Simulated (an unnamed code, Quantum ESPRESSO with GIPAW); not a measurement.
# Shieldings and field gradients in SiP2O7

What would the 29Si NMR spectrum of SiP2O7 look like, and which site gives which line?

Program: Quantum ESPRESSO with GIPAW 8.0dev (patched build). Level of theory: DFT, PBEsol, plane-wave PAW (pslibrary 1.0.0 recipes), scalar-relativistic, GIPAW; a patched development version of the program. Results are calculated unless marked as measured.

**1. The structure**

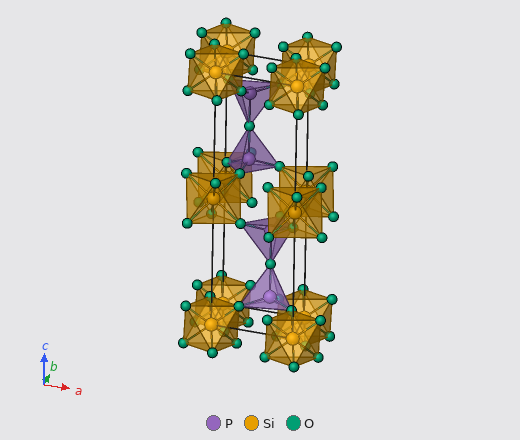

The starting structure, seen slightly off an axis (phosphorus purple, silicon orange, oxygen teal). Some periodic images of atoms are drawn too.

The cell is a computed entry of the Materials Project; it need not be the form that is stable at ambient conditions.

This structure had its atoms relaxed beforehand (DFT, PBEsol, plane-wave PAW (pslibrary 1.0.0 recipes), Quantum ESPRESSO with GIPAW), starting from the database entry, since shieldings follow bond lengths closely.

**2. Self-consistent run**

First the ground state. The response equations take the occupied wavefunctions as exact, so conv_thr is set much tighter than for an energy. No empty states are asked for: the response is solved without them. The mesh has a spacing of 0.39 Å⁻¹ at most. The PAW files were made with ld1.x from the pslibrary 1.0.0 recipes, with GIPAW reconstruction switched on.

Input file scf.in:

```
&control
  calculation = 'scf'
  prefix = 'x'
  outdir = './tmp/'
  pseudo_dir = './'
/
&system
  ibrav = 0
  nat = 20
  ntyp = 3
  ecutwfc = 55
  ecutrho = 330
  nbnd = 56
/
&electrons
  conv_thr = 1.0d-10
  mixing_beta = 0.7
  electron_maxstep = 100
/
ATOMIC_SPECIES
  P 30.974 P.pbesol-n-kjpaw_psl.1.0.0-gipaw.UPF
  Si 28.085 Si.pbesol-n-kjpaw_psl.1.0.0-gipaw.UPF
  O 15.999 O.pbesol-n-kjpaw_psl.1.0.0-gipaw.UPF
CELL_PARAMETERS angstrom
  4.71329319 0.00000000 0.00000000
  -2.35664660 4.08183164 0.00000000
  0.00000000 0.00000000 11.99708982
ATOMIC_POSITIONS crystal
  P 0.66666667 0.33333333 0.11947448
  P 0.33333333 0.66666667 0.88052552
  P 0.33333333 0.66666667 0.61947448
  P 0.66666667 0.33333333 0.38052552
  Si 0.00000000 0.00000000 0.00000000
  Si 0.00000000 0.00000000 0.50000000
  O 0.33333333 0.66666667 0.75000000
  O 0.72924415 0.67171203 0.41386378
  O 0.05753211 0.72924415 0.91386378
  O 0.27075585 0.32828797 0.91386378
  O 0.32828797 0.05753211 0.08613622
  O 0.05753211 0.72924415 0.58613622
  O 0.94246789 0.27075585 0.41386378
  O 0.67171203 0.94246789 0.91386378
  O 0.94246789 0.27075585 0.08613622
  O 0.66666667 0.33333333 0.25000000
  O 0.32828797 0.05753211 0.41386378
  O 0.72924415 0.67171203 0.08613622
  O 0.67171203 0.94246789 0.58613622
  O 0.27075585 0.32828797 0.58613622
K_POINTS automatic
  4 4 2 0 0 0
```

On the command line:

```
$ mpirun -np 4 pw.x -nk 4 -in scf.in > scf.out
```

Log:

```text
using ibrav=0 with symmetry is DISCOURAGED, use correct ibrav instead

     bravais-lattice index     =            0
     lattice parameter (alat)  =       8.9068  a.u.
     unit-cell volume          =    1557.5861 (a.u.)^3
     number of atoms/cell      =           20
     number of atomic types    =            3
     number of electrons       =       112.00
     number of Kohn-Sham states=           56
     kinetic-energy cutoff     =      55.0000  Ry
     charge density cutoff     =     330.0000  Ry
     scf convergence threshold =      1.0E-10
     mixing beta               =       0.7000
     number of iterations used =            8  plain     mixing
     Exchange-correlation= SLA-PW-PSX-PSC
                           (   1   4  10   8   0   0   0)
[...]
P                 5.00    30.97400     P ( 1.00)
     Si                4.00    28.08500     Si( 1.00)
     O                 6.00    15.99900     O ( 1.00)

     12 Sym. Ops., with inversion, found ( 6 have fractional translation)
[...]
number of k points=     8
[...]
Dense  grid:   157811 G-vectors     FFT dimensions: (  54,  54, 144)

     Smooth grid:    85763 G-vectors     FFT dimensions: (  45,  45, 108)

     Check: negative core charge=   -0.000004

     Initial potential from superposition of free atoms

     starting charge     111.9983, renormalised to     112.0000
     Starting wfcs are   80 randomized atomic wfcs

     Self-consistent Calculation

     iteration #  1     ecut=    55.00 Ry     beta= 0.70
     Davidson diagonalization with overlap
     ethr =  1.00E-02,  avg # of iterations =  2.0

     total energy              =    -881.37647157 Ry
     estimated scf accuracy    <       6.42817693 Ry

     iteration #  2     ecut=    55.00 Ry     beta= 0.70
     Davidson diagonalization with overlap
     ethr =  5.74E-03,  avg # of iterations =  6.1

     total energy              =    -885.80336935 Ry
     estimated scf accuracy    <       2.69345502 Ry

     iteration #  3     ecut=    55.00 Ry     beta= 0.70
     Davidson diagonalization with overlap
     ethr =  2.40E-03,  avg # of iterations =  3.2

     total energy              =    -885.76669084 Ry
     estimated scf accuracy    <       0.81061867 Ry

[...]
c_bands: 7 eigenvalues not converged on the other pools
[...]
c_bands: 4 eigenvalues not converged on the other pools
[...]
total energy              =    -886.38576021 Ry
[...]
iteration # 36     ecut=    55.00 Ry     beta= 0.70
     Davidson diagonalization with overlap
     ethr =  3.92E-12,  avg # of iterations =  7.5

     total energy              =    -886.38576021 Ry
     estimated scf accuracy    <          3.4E-09 Ry

     iteration # 37     ecut=    55.00 Ry     beta= 0.70
     Davidson diagonalization with overlap
     ethr =  3.03E-12,  avg # of iterations =  5.0

     End of self-consistent calculation
     [one-electron energies left out]

!    total energy              =    -886.38576022 Ry
     total all-electron energy =     -5992.024984 Ry
     estimated scf accuracy    <          3.8E-12 Ry

     The total energy is the sum of the following terms:
     one-electron contribution =    -278.95508683 Ry
     hartree contribution      =     204.62682299 Ry
     xc contribution           =    -135.55111892 Ry
     ewald contribution        =    -315.83915542 Ry
     one-center paw contrib.   =    -360.66722204 Ry

     convergence has been achieved in  37 iterations
[...]
JOB DONE.
```

The job ended after 8.2 min (4 MPI ranks of Arm Neoverse N1, shared host; peak memory 1.4 GiB).

It converged in 37 cycles to an estimated accuracy of 4e-12 Ry, on 8 irreducible k-points.

**3. GIPAW: job nmr**

The job finds the current that a weak uniform field induces (applied as a long wave, q_gipaw) and the field that this current makes at each nucleus. On atoms with p or d valence electrons much of the paramagnetic part arises close to the nucleus, where the PAW partial waves rebuild the true states. pawproj makes the reconstruction use the PAW data sets' own projectors.

Input file nmr.in:

```
&inputgipaw
  job = 'nmr'
  prefix = 'x'
  tmp_dir = './tmp/'
  restart_mode = 'from_scratch'
  verbosity = 'low'
  q_gipaw = 0.01
  spline_ps = .true.
  conv_threshold = 1.0d-11
  use_nmr_macroscopic_shape = .false.
  pawproj(1) = .true.
  pawproj(2) = .true.
  pawproj(3) = .true.
/
```

On the command line:

```
$ mpirun -np 4 gipaw.x -in nmr.in > nmr.out
```

Log:

```text
[banner, memory and clock lines left out]
[a note of our patched build left out]

     Parallelizing q-star over 1 images

     IMPORTANT: XC functional enforced from input :
     Exchange-correlation= PBESOL
                           (   1   4  10   8   0   0   0)
     Any further DFT definition will be discarded
     Please, verify this is what you really want

     Check: negative core charge=   -0.000004
[...]
WARNING: some symmetry operations do not permute x, y and z, so the susceptibility and the shape term are
     wrong: all shieldings move alike (in wurtzite BN nosym gave 13 and 6 ppm more at 3 and 6 points an axis).
     Run pw.x with nosym, and raise the mesh until the susceptibility stays

     alpha_pv=     43.3213 eV

     spline_ps is .false., expect some extrapolation errors

     q-space interpolation up to    66.00 Rydberg

     GIPAW job: nmr
     NMR macroscopic correction: no
[...]
Computing the magnetic susceptibility     isolve=0    ethr=  0.1000E-10
     Starting from scratch
     k-point #    1 of     8      pool #  1    cpu time:       3.6
[...]
End of magnetic susceptibility calculation

     f-sum rule (1st term):
          -106.1437         -0.0004          0.0000
             0.0004       -106.1437          0.0000
            -0.0000         -0.0000       -106.1417

     f-sum rule (2nd term):
            -2.6195          0.0004          0.0000
            -0.0004         -2.6195          0.0000
             0.0000          0.0000         -2.6188

     f-sum rule (should be  -108.7544):
          -108.7632         -0.0000          0.0000
             0.0000       -108.7632          0.0000
            -0.0000         -0.0000       -108.7605

[... susceptibilities left out ...]
     Contributions to the NMR chemical shifts: -------------------------------

     Macroscopic shape contribution in ppm:                    0.00
             0.0000          0.0000          0.0000
             0.0000          0.0000          0.0000
             0.0000          0.0000          0.0000

     Core contribution in ppm:

     Atom  1  P   pos: (  0.500000  0.288675  0.304107)  core sigma:         907.87
     Atom  2  P   pos: ( -0.000000  0.577350  2.241266)  core sigma:         907.87
     Atom  3  P   pos: ( -0.000000  0.577350  1.576794)  core sigma:         907.87
     Atom  4  P   pos: (  0.500000  0.288675  0.968579)  core sigma:         907.87
     Atom  5  Si  pos: (  0.000000  0.000000  0.000000)  core sigma:         836.91
     Atom  6  Si  pos: (  0.000000  0.000000  1.272687)  core sigma:         836.91
     Atom  7  O   pos: ( -0.000000  0.577350  1.909030)  core sigma:         270.50
     Atom  8  O   pos: (  0.393388  0.581720  1.053438)  core sigma:         270.50
     Atom  9  O   pos: ( -0.307090  0.631544  2.326124)  core sigma:         270.50
     Atom 10  O   pos: (  0.106612  0.284306  2.326124)  core sigma:         270.50
     Atom 11  O   pos: (  0.299522  0.049824  0.219249)  core sigma:         270.50
     Atom 12  O   pos: ( -0.307090  0.631544  1.491935)  core sigma:         270.50
     Atom 13  O   pos: (  0.807090  0.234481  1.053438)  core sigma:         270.50
     Atom 14  O   pos: (  0.200478  0.816201  2.326124)  core sigma:         270.50
     Atom 15  O   pos: (  0.807090  0.234481  0.219249)  core sigma:         270.50
     Atom 16  O   pos: (  0.500000  0.288675  0.636343)  core sigma:         270.50
     Atom 17  O   pos: (  0.299522  0.049824  1.053438)  core sigma:         270.50
     Atom 18  O   pos: (  0.393388  0.581720  0.219249)  core sigma:         270.50
     Atom 19  O   pos: (  0.200478  0.816201  1.491935)  core sigma:         270.50
     Atom 20  O   pos: (  0.106612  0.284306  1.491935)  core sigma:         270.50

     Bare contribution in ppm:

     Atom  1  P   pos: (  0.500000  0.288675  0.304107)  bare sigma:         -39.17
[...]
Atom  2  P   pos: ( -0.000000  0.577350  2.241266)  bare sigma:         -39.17
[...]
Atom  3  P   pos: ( -0.000000  0.577350  1.576794)  bare sigma:         -39.17
[...]
Atom  4  P   pos: (  0.500000  0.288675  0.968579)  bare sigma:         -39.17
[...]
Atom  5  Si  pos: (  0.000000  0.000000  0.000000)  bare sigma:         -24.87
[...]
Atom  6  Si  pos: (  0.000000  0.000000  1.272687)  bare sigma:         -24.87
[...]
Atom  7  O   pos: ( -0.000000  0.577350  1.909030)  bare sigma:          41.13
[...]
Atom  8  O   pos: (  0.393388  0.581720  1.053438)  bare sigma:          38.59
[...]
Atom  9  O   pos: ( -0.307090  0.631544  2.326124)  bare sigma:          38.59
[...]
Atom 10  O   pos: (  0.106612  0.284306  2.326124)  bare sigma:          38.59
[...]
Atom 11  O   pos: (  0.299522  0.049824  0.219249)  bare sigma:          38.59
[...]
Atom 12  O   pos: ( -0.307090  0.631544  1.491935)  bare sigma:          38.59
[...]
Atom 13  O   pos: (  0.807090  0.234481  1.053438)  bare sigma:          38.59
[...]
Atom 14  O   pos: (  0.200478  0.816201  2.326124)  bare sigma:          38.59
[...]
Atom 13  O   pos: (  0.807090  0.234481  1.053438)  para_oo sigma:          -3.67
[...]
Atom 14  O   pos: (  0.200478  0.816201  2.326124)  para_oo sigma:          -3.67
[...]
Atom 15  O   pos: (  0.807090  0.234481  0.219249)  para_oo sigma:          -3.67
[...]
Atom 16  O   pos: (  0.500000  0.288675  0.636343)  para_oo sigma:          -4.17
[...]
Atom 17  O   pos: (  0.299522  0.049824  1.053438)  para_oo sigma:          -3.67
[...]
Atom 18  O   pos: (  0.393388  0.581720  0.219249)  para_oo sigma:          -3.67
[...]
Atom 19  O   pos: (  0.200478  0.816201  1.491935)  para_oo sigma:          -3.67
[...]
Atom 20  O   pos: (  0.106612  0.284306  1.491935)  para_oo sigma:          -3.67
[...]
Paramagnetic US L_R Q_R contribution in ppm:

     Atom  1  P   pos: (  0.500000  0.288675  0.304107)  para_lq sigma:          25.49
[...]
Atom  2  P   pos: ( -0.000000  0.577350  2.241266)  para_lq sigma:          25.49
[...]
Atom  3  P   pos: ( -0.000000  0.577350  1.576794)  para_lq sigma:          25.49
[...]
Atom  4  P   pos: (  0.500000  0.288675  0.968579)  para_lq sigma:          25.49
[...]
Atom  5  Si  pos: (  0.000000  0.000000  0.000000)  para_lq sigma:           6.38
[...]
Atom  6  Si  pos: (  0.000000  0.000000  1.272687)  para_lq sigma:           6.38
[...]
Atom  7  O   pos: ( -0.000000  0.577350  1.909030)  para_lq sigma:        -203.30
[...]
Atom  8  O   pos: (  0.393388  0.581720  1.053438)  para_lq sigma:        -204.03
[...]
Atom  9  O   pos: ( -0.307090  0.631544  2.326124)  para_lq sigma:        -204.03
[...]
Atom 10  O   pos: (  0.106612  0.284306  2.326124)  para_lq sigma:        -204.03
[...]
Atom 11  O   pos: (  0.299522  0.049824  0.219249)  para_lq sigma:        -204.03
[...]
Atom 12  O   pos: ( -0.307090  0.631544  1.491935)  para_lq sigma:        -204.03
[...]
Atom 13  O   pos: (  0.807090  0.234481  1.053438)  para_lq sigma:        -204.03
[...]
Atom 14  O   pos: (  0.200478  0.816201  2.326124)  para_lq sigma:        -204.03
[...]
Atom 15  O   pos: (  0.807090  0.234481  0.219249)  para_lq sigma:        -204.03
[...]
Atom 16  O   pos: (  0.500000  0.288675  0.636343)  para_lq sigma:        -203.30
[...]
Atom 17  O   pos: (  0.299522  0.049824  1.053438)  para_lq sigma:        -204.03
[...]
Atom 18  O   pos: (  0.393388  0.581720  0.219249)  para_lq sigma:        -204.03
[...]
Atom 19  O   pos: (  0.200478  0.816201  1.491935)  para_lq sigma:        -204.03
[...]
Atom 20  O   pos: (  0.106612  0.284306  1.491935)  para_lq sigma:        -204.03
[...]
Total NMR chemical shifts in ppm: ---------------------------------------
     (adopting the Simpson convention for anisotropy and asymmetry)-----------

     Atom  1  P   pos: (  0.500000  0.288675  0.304107)  Total sigma:         333.98
           363.1093         21.5452         -0.0000
           -21.5452        363.1093          0.0000
            -0.0000          0.0000        275.7069

     P       1    anisotropy:    -87.40    eta:    0.0000
[...]
Atom  2  P   pos: ( -0.000000  0.577350  2.241266)  Total sigma:         333.98
[... its tensor is left out ...]
     Atom  3  P   pos: ( -0.000000  0.577350  1.576794)  Total sigma:         333.98
[... its tensor is left out ...]
     Atom  4  P   pos: (  0.500000  0.288675  0.968579)  Total sigma:         333.98
[... its tensor is left out ...]
     Atom  5  Si  pos: (  0.000000  0.000000  0.000000)  Total sigma:         524.81
           524.0872        -11.8280          0.0000
            11.8280        524.0872         -0.0000
             0.0000         -0.0000        526.2608

     Si      5    anisotropy:      2.17    eta:    0.0000
[...]
Atom  6  Si  pos: (  0.000000  0.000000  1.272687)  Total sigma:         524.81
[... its tensor is left out ...]
     Atom  7  O   pos: ( -0.000000  0.577350  1.909030)  Total sigma:         149.99
           110.6141          3.7620         -0.0000
            -3.7620        110.6141         -0.0000
            -0.0000         -0.0000        228.7524

     O       7    anisotropy:    118.14    eta:    0.0000
[...]
Atom  8  O   pos: (  0.393388  0.581720  1.053438)  Total sigma:         139.24
           115.3528        -12.2983         -0.9980
            -8.9645        178.3517         23.2610
             1.6335         22.3834        124.0130

     O       8    anisotropy:     73.16    eta:    0.1637
[...]
Atom  9  O   pos: ( -0.307090  0.631544  2.326124)  Total sigma:         139.24
[... its tensor is left out ...]
     Atom 10  O   pos: (  0.106612  0.284306  2.326124)  Total sigma:         139.24
[... its tensor is left out ...]
     Atom 11  O   pos: (  0.299522  0.049824  0.219249)  Total sigma:         139.24
[... its tensor is left out ...]
     Atom 12  O   pos: ( -0.307090  0.631544  1.491935)  Total sigma:         139.24
[... its tensor is left out ...]
     Atom 13  O   pos: (  0.807090  0.234481  1.053438)  Total sigma:         139.24
[... its tensor is left out ...]
     Atom 14  O   pos: (  0.200478  0.816201  2.326124)  Total sigma:         139.24
[... its tensor is left out ...]
     Atom 15  O   pos: (  0.807090  0.234481  0.219249)  Total sigma:         139.24
[... its tensor is left out ...]
     Atom 16  O   pos: (  0.500000  0.288675  0.636343)  Total sigma:         149.99
[... its tensor is left out ...]
     Atom 17  O   pos: (  0.299522  0.049824  1.053438)  Total sigma:         139.24
[... its tensor is left out ...]
     Atom 18  O   pos: (  0.393388  0.581720  0.219249)  Total sigma:         139.24
[... its tensor is left out ...]
     Atom 19  O   pos: (  0.200478  0.816201  1.491935)  Total sigma:         139.24
[... its tensor is left out ...]
     Atom 20  O   pos: (  0.106612  0.284306  1.491935)  Total sigma:         139.24
[... its tensor is left out ...]
```

Elapsed: 37 min, on 4 MPI ranks; peak memory 0.8 GiB.

The f-sum rule is met to 0.0088 of 108.8 (0.008 %). Converged shieldings require that this miss be small, but a small miss does not prove them. gipaw.x warns that with these symmetry operations the susceptibility and the shape term are unreliable; the other terms are not touched.

From the symmetric part of each tensor, with principal values σ11 ≤ σ22 ≤ σ33: σ_iso is their mean, the span is σ33 − σ11 and the skew 3(σ_iso − σ22)/span. (gipaw.x prints an anisotropy in another convention.)

| site | atom no. | atoms in cell | σ_iso (ppm) | span (ppm) | skew |
| --- | --- | --- | --- | --- | --- |
| P | 1 | 4 | 334.0 | 87.4 | -1.00 |
| Si | 5 | 2 | 524.8 | 2.2 | 1.00 |
| O(1) | 7 | 2 | 150.0 | 118.1 | 1.00 |
| O(2) | 8 | 12 | 139.2 | 77.2 | 0.79 |

The macroscopic shape term is switched off. For a spherical sample the valence susceptibility of this run would add about 8 ppm to every site, a rough estimate, since the susceptibility converges slowly and lacks part of the PAW terms, above all in hexagonal and trigonal cells. Differences within the crystal don't depend on it, but shieldings of different compounds can't be compared to better than a few ppm without it.

An axis of order three or more runs through P, Si and O(1), so two principal values coincide and the skew is ±1. In this run the largest span is that of O(1) (site symmetry -6), with principal values 110.6, 110.6 and 228.8 ppm.

How the isotropic values are made up (ppm). The core part is that of the free atom's core; bare is the current of the smooth valence states; the last two are what the PAW spheres add to the diamagnetic and the paramagnetic current:

| site | core | bare | reconstruction, dia | reconstruction, para |
| --- | --- | --- | --- | --- |
| P | 907.9 | -39.2 | -1.9 | -532.8 |
| Si | 836.9 | -24.9 | 1.6 | -288.8 |
| O(1) | 270.5 | 41.1 | 19.0 | -180.7 |
| O(2) | 270.5 | 38.6 | 18.3 | -188.1 |

[end of part 1 of 2]

[Banner, clock, file and message-heading lines were taken out of the pw.x and gipaw.x logs.]

[Logs are printed without paths, hosts, clocks, repeated set-up lines and the standing remarks that a program may print on its own settings, such as how far it seeks lower states.]

[Hosts, paths, dates, database ids (printed as entryN), source tags and the programs' standing remarks are cut or masked in the printed files.]

[Where no reference line passes its bar on scatter, no shift is given, so a measured shift of this compound may stand uncompared.]
